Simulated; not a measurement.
# Absorption coefficient of ZnO

Zincite (ZnO), space group P6₃mc (No. 186); a = 3.249 Å and c = 5.206 Å. The program computed the response with PBE, from independent transitions between the bands, on a mesh of 12 × 12 × 6 k-points, with Gaussian lines of 0.17 eV full width. The curve follows from the dielectric function for the field across the optic axis.

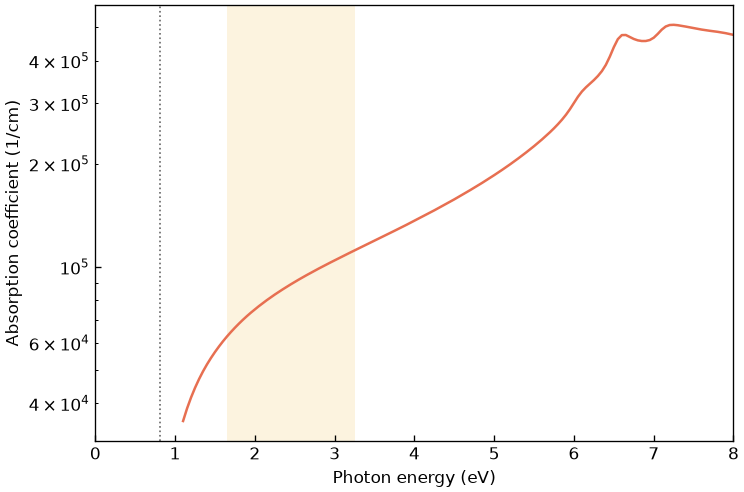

The dotted line marks the smallest vertical gap on the mesh, 0.80 eV. The absorption curve is drawn from 1.1 eV on, since nearer the gap the width of the lines shapes it. At 2.0 eV the coefficient is 75000 per cm, so the intensity falls to 1/e within 133 nm. Visible light is shaded.

Small bumps, above all near the onset, can be left over from the k-mesh. The attraction between electron and hole is left out; it would move strength to lower energies. Local fields are left out too. PBE as a rule gives too small a gap, so direct absorption probably starts at a higher energy in the real crystal.

Measured cost: 42 s on 4 threads of Arm Neoverse V2, shared host (SCF and optical response, PBE, ZnO, 4 atoms, k-mesh 8×8×5, cutoff 420 eV, dense mesh 12×12×6).
